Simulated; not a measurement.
The calculation's input:

```
crystal:
  lattice:
    - [3.2218469041, 0.0, 0.0]
    - [-1.6109234521, 2.7902012661, 0.0]
    - [0.0, 0.0, 12.6644925478]
  atoms:
    - { symbol: W, position: [0.6666666667, 0.3333333333, 0.75] }
    - { symbol: W, position: [0.3333333333, 0.6666666667, 0.25] }
    - { symbol: S, position: [0.6666666667, 0.3333333333, 0.375] }
    - { symbol: S, position: [0.3333333333, 0.6666666667, 0.875] }
    - { symbol: S, position: [0.6666666667, 0.3333333333, 0.125] }
    - { symbol: S, position: [0.3333333333, 0.6666666667, 0.625] }
hamiltonian:
  xc: pbe
  pseudopotentials: { kind: paw, source: dft }
kpoints:
  mp_grid: { grid: [10, 10, 3] }
scf:
  occupations: { method: fermi_dirac, width: 0.05 }
output:
  forces: true
  stress: true
  eigenvalues: true
  write_density: true
  write_potential: true
  elf: true
  volumetric_format: npy
```

Run with:

```sh
dft run input.yaml --threads 2 --pin off --max-ram 5120MiB --backend cpu --events-out ev --progress --plain --runs-dir out
```

Below, planes, directions and counts refer to the conventional cell (a = 3.22 Å, b = 3.22 Å, c = 12.66 Å, α = 90.00°, β = 90.00°, γ = 120.00°).

Space group P6₃/mmc; not relaxed (largest force 0.5 eV/Å); computed pressure about −4 GPa in this cell.

The calculation used an electronic-structure code, Kohn-Sham DFT of a periodic cell, PBE, built-in PAW earlier set.

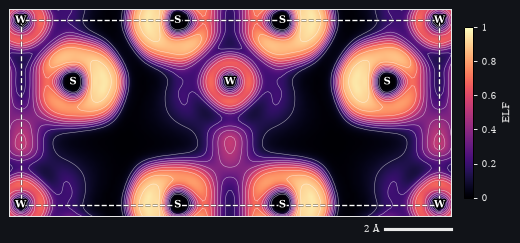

WS$_{2}$. ELF on the (110) plane of the conventional cell.

> What do the fields say about this system?

- Atoms in the plane: W and S.
- W–S (2.44 Å): the ELF peaks at about 0.85 in the valence shell of S, 0.8 Å from its nucleus, and is about 0.50 at the midpoint.
- The features right at W lie inside the PAW spheres, where the map follows smoothed inner orbitals and isn't to be read closely.

> Metal or insulator at this level of theory?

It is gapped, with a Kohn–Sham gap of 1.2 eV on the k-point mesh, an upper bound to the gap of this method.

The PBE single point behind this (6 atoms in its input) needed 19 s of wall time on 2 threads of Arm Neoverse V1, with a peak memory of 0.71 GiB. The host was shared with other jobs. The program was a development build.
